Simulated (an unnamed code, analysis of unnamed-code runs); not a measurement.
# The vacancy V_S (site 2) in Li9S3N (Pm-3m) at charge 0, part 2 of 2

Aim: the structure, spin and electronic states of V_S (site 2) in Li9S3N (Pm-3m) with charge 0. The model is a cell of 208 host atoms with 1 S taken out.

unnamed code; plane-wave PAW DFT, PBEsol; relaxation and single points of a defect supercell.

So far: Starting point; Relaxing the atoms, PBEsol.

## Step 3: Single point on the relaxed structure

Level of this step: plane-wave PAW DFT, PBEsol; single point of a neutral defect supercell on the structure relaxed with PBEsol (unnamed code).

This run also reports how far each state near the gap is spread.

Input file q0.point/input.yaml:

```yaml
crystal:
  checkpoint: "../q0.relax_smeared.run"
  host: checkpoint
basis:
  ecutwfc: 420
  xc_grid: 2
hamiltonian:
  xc: pbesol
kpoints:
  mp_grid: { grid: [1, 1, 1] }
scf:
  occupations: { method: fermi_dirac, width: 0.01 }
  max_iter: 60
output:
  forces: true
  eigenvalues: true
  charged_corrections:
    epsilon: 4.54
    static_epsilon: 11.18
    defect_position: [0.25, 0.75, 0.5]
  eigenstates: { localisation: true }
  populations: true
  band_densities: [{ bands: [v1, v1] }, { bands: [c1, c1] }]
  write_density: true
  write_potential: true
  volumetric_format: npy
  elf: true
checkpoint:
  read: "../q0.relax_smeared.run"
  write: "../q0.point.run"
  compress: false
  write_wavefunctions: false
  write_every: 100000
```

Launch:

```sh
$ dft run input.yaml --threads 4 --pin off --max-ram 15073MiB --backend cpu --events-out ev --progress --plain --runs-dir out
```

Numbers of over 12 decimals in the logs are rounded to 6 here.

Output:

```text
[...]
crystal.checkpoint: the structure is that of <dir>, a `relax` run, at its step 4: its result, under pbesol at a charge of 0 e; 207 atoms read, 0 with a starting moment; crystal.structure_sha256 for this input is
[...]
Crystal: 207 atoms, lattice volume = 2596.805 Å³
Basis set: ecut = 420 eV, 50701 PW (Γ), exchange–correlation on 216×216×216 points (8 copies of the dense FFT grid, shifted against one another)
Bands: 604, of which v1, the nominal top of the filled ones, is band 397 counted from 1 (396 counted from 0)
Symmetry: 1 space group operations
[...]
k-points: 1
[...]
SCF iter   1: F=—  HF=-77093.809089 eV  |F-HF|=—  |Δ(HF+E_count)|=         —  Δρ=9.40e-9  dr2=2.63e-12  ethr=1.00e-12  ⟨swp⟩=3.0  Hψ=1382  notcnv=0
[...]
SCF iter   6: F=-77093.809089 eV  HF=-77093.809089 eV  |F-HF|=4.37e-11  |Δ(HF+E_count)|=  4.37e-11  Δρ=1.06e-11  dr2=4.55e-18  ethr=1.00e-12  ⟨swp⟩=1.0  Hψ=1012  notcnv=0
SCF 1 converged in 6 iterations: F = -77093.809089 eV  dr2 = 4.55e-18
[...]
SCF converged after 6 iterations
Free energy (F): -77093.809089 eV
[...]
Internal energy: -77093.809089 eV  (E = F + TS)
E sigma→0 (E₀):  -77093.809089 eV
Fermi energy:    5.390471 eV
[...]
--- Forces (eV/Å), atoms counted from 1 ---
  atom   1  Li    -0.00304898    -0.00016008    -0.00121740
  atom   2  Li     0.00035871    -0.00113541     0.00117574
  [... 53 atoms left out ...]
  atom  56  Li    -0.00168511    -0.00651412    -0.00044951
  [... 3 atoms left out ...]
  atom  60  Li    -0.00309612     0.00644076    -0.00063607
  atom  61  Li     0.00080229    -0.00462748     0.00123611
  [... 4 atoms left out ...]
  atom  66  Li    -0.00138866    -0.00098804    -0.00015587
  [... 2 atoms left out ...]
  atom  69  Li    -0.00394641    -0.00504581    -0.00118818
  [... 9 atoms left out ...]
  atom  79  Li     0.00442810    -0.00000685     0.00036466
  [... 3 atoms left out ...]
  atom  83  Li     0.00467027     0.00184917     0.00233794
  [... 6 atoms left out ...]
  atom  90  Li     0.00364561    -0.00046042    -0.00253127
  atom  91  Li     0.00090237     0.00078756    -0.00598550
  [... 2 atoms left out ...]
  atom  94  Li    -0.00511460     0.00436882    -0.00272152
  [... 113 atoms left out ...]
  max |Σ_I F_I| component: 4.38e-8 eV/Å
--- Band table (eV) ---
[...]
--- Löwdin populations: 207 sites ---
  site symbol       q [e]
     0     Li      2.3609
     1     Li      2.3659
  [... 53 atoms left out ...]
    55     Li      2.4325
  [... 3 atoms left out ...]
    59     Li      2.4319
    60     Li      2.4321
  [... 4 atoms left out ...]
    65     Li      2.4077
  [... 2 atoms left out ...]
    68     Li      2.4314
  [... 9 atoms left out ...]
    78     Li      2.4314
  [... 3 atoms left out ...]
    82     Li      2.4326
  [... 6 atoms left out ...]
    89     Li      2.4310
    90     Li      2.4084
  [... 2 atoms left out ...]
    93     Li      2.4327
  [... 113 atoms left out ...]
  spilling = 0.016322 (of n_electrons = 794.000000)
--- Band densities, each state counted as filled ---
  window                                       electrons  max residual (eV)  cut levels
  bands: [v1, v1]                               2.000000            1.3e-10           0
  bands: [c1, c1]                               2.000000            7.4e-10           0
```

It took 80 s on 4 threads of Arm Neoverse V1, shared host; peak memory 4.1 GiB.

Reading the cycles: dr2 is the Hartree energy of the density residual (eV), the measure of convergence; HF is the Harris–Foulkes estimate of the energy, which meets the free energy F at convergence.

States next to the filling edge at the first k-point, on the run's own zero (eigenstates.tsv). The participation number counts the atoms that a state is spread over, of 207; bands count from 0.

```csv
spin,band,energy (eV),occupation,participation,largest share on,share
both,391,3.492,2.00,33.9,N180,0.08
both,392,3.494,2.00,40.0,N180,0.04
both,393,3.596,2.00,48.0,N180,0.05
both,394,3.602,2.00,47.3,N180,0.04
both,395,3.602,2.00,47.3,N78,0.04
both,396,4.779,2.00,18.0,Li94,0.08
both,397,6.003,0.00,174.2,Li115,0.01
both,398,6.059,0.00,176.9,Li146,0.01
both,399,6.603,0.00,120.5,Li116,0.02
both,400,7.155,0.00,19.2,Li91,0.13
both,401,7.185,0.00,35.1,Li83,0.07
```

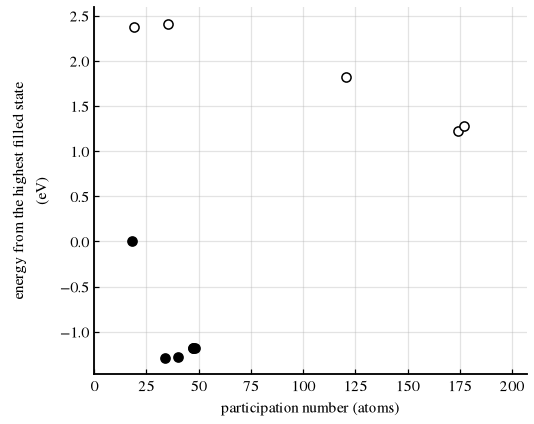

States next to the filling edge at the first k-point: energy against spread. Filled marks are occupied, open marks empty.

Under PBEsol at the zone centre alone, the highest filled state is spread over 18 of 207 atoms, and the lowest empty one, 1.22 eV above it, is spread over 174 of 207 atoms.

Löwdin populations of the atoms near the centre, and their excess over far atoms of the same element, which can also hold differences between inequivalent host sites (the log counts sites from 0):

```csv
atom,distance from the centre (Å),electrons,excess
Li83,2.47,2.433,0.071
Li61,2.47,2.432,0.071
Li94,2.47,2.433,0.071
Li56,2.47,2.433,0.071
Li79,2.47,2.431,0.070
Li60,2.47,2.432,0.070
Li69,2.48,2.431,0.070
Li90,2.48,2.431,0.070
```

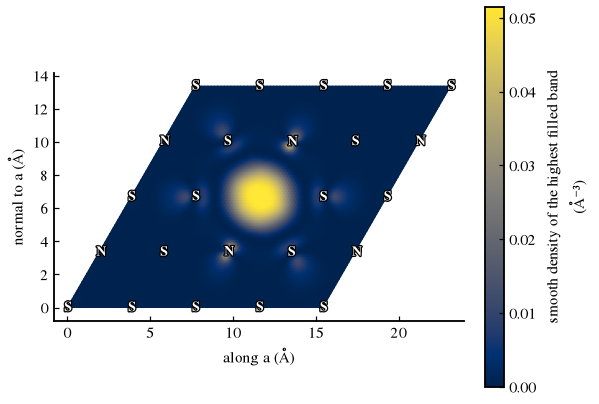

Smooth density of the highest filled band in the ac plane at fractional y = 0.750, through the centre, with atoms of S and N within 0.45 Å of it.

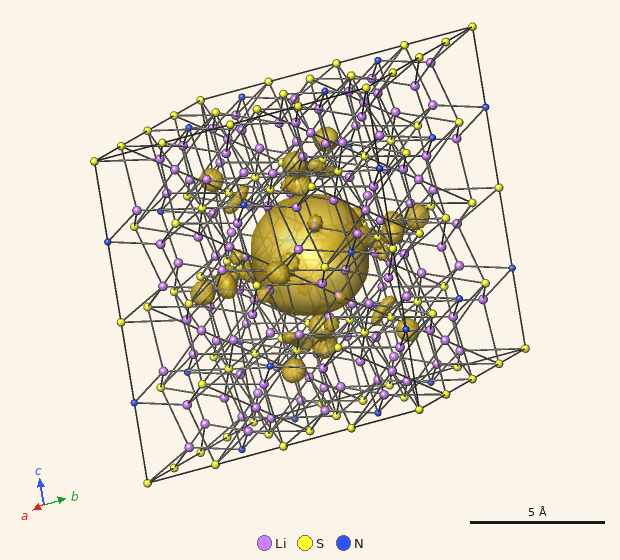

Surface of smooth density of the highest filled band = 0.0062 Å⁻³, which holds about 70 % of the integral of its size.

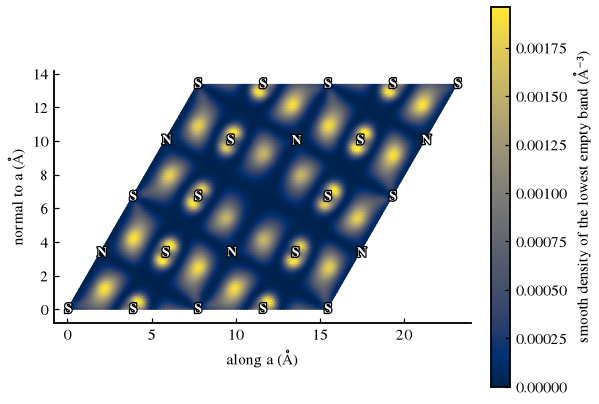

Smooth density of the lowest empty band in the ac plane at fractional y = 0.750, through the centre, with atoms of S and N within 0.45 Å of it.

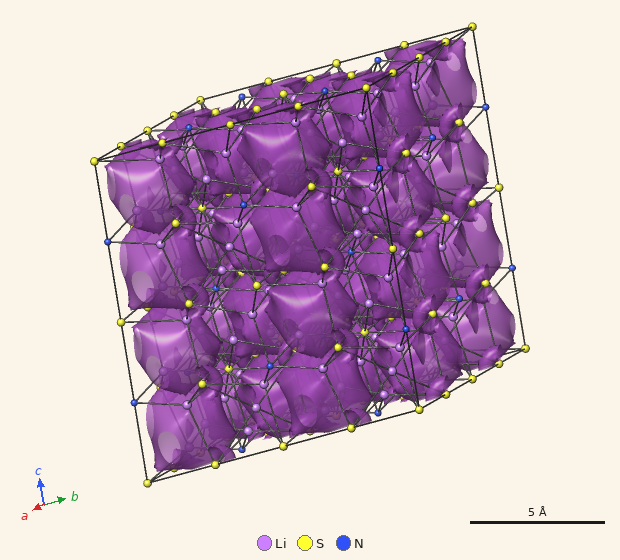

Surface of smooth density of the lowest empty band = 0.0014 Å⁻³, which holds about 70 % of the integral of its size.

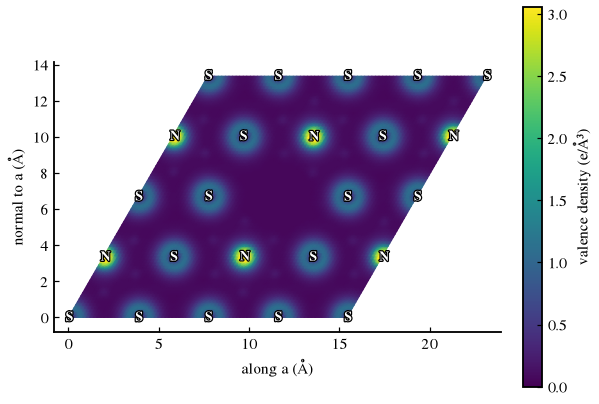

Valence density in the ac plane at fractional y = 0.750, through the centre, with atoms of S and N within 0.45 Å of it. It is the smooth field of the valence electrons, not physical close to the nuclei.

From the caveats of place-levels on the PBEsol run of this state at the zone centre alone, each cut to its opening words:

- charge 0: its only k-point is the zone centre, where a defect's energies can be off by tenths of an eV or more

## Step 4: What came out

* charge: 0
* total moment: none, the run has no spin polarisation
* energy gained in the first finished relaxation of this state as set up: 0.44 eV, from the randomly displaced start
* largest displacement from the ideal sites: 0.13 Å
* atoms nearest to the centre: Li 2.47, Li 2.47, Li 2.47, Li 2.47, Li 2.47, Li 2.47, Li 2.48, Li 2.48 Å
* highest filled state at the first k-point: spread over 18 of 207 atoms
* lowest empty state at the first k-point: 1.22 eV above it, spread over 174 of 207 atoms

In words: At charge 0 the cell relaxes by 0.44 eV from its start (a figure that depends in part on that start) in its first finished relaxation; after the last one (PBEsol) atoms stand up to 0.13 Å from the ideal sites; at the first k-point the highest filled state is spread over 18 of 207 atoms and the lowest empty one lies 1.22 eV above it. place-levels (PBEsol) holds charge 0 at 0 μB, and puts (+1/0) at 1.20 eV above the valence top, with a gap of 2.37 eV. The energy fell by 0.438 eV from the randomly displaced start; against the sites as typed, Li66 ends farthest off, by 0.13 Å, once the mean shift is taken out. What this leaves open: PBEsol makes the gap too small and tends to spread out bound carriers.

[Logs are printed without paths, hosts, clocks, repeated set-up lines and the standing remarks that a program may print on its own settings, such as how far it seeks lower states.]

[Hosts, paths, dates, database ids (printed as entryN), source tags and the programs' standing remarks are cut or masked in the printed files.]

[A defect's name tells the site on which it was built; relaxed atoms can leave that site.]

[For some hosts the program warned that the k-mesh of the response run may be too coarse for force constants and the static dielectric constant; such warnings are not shown here.]
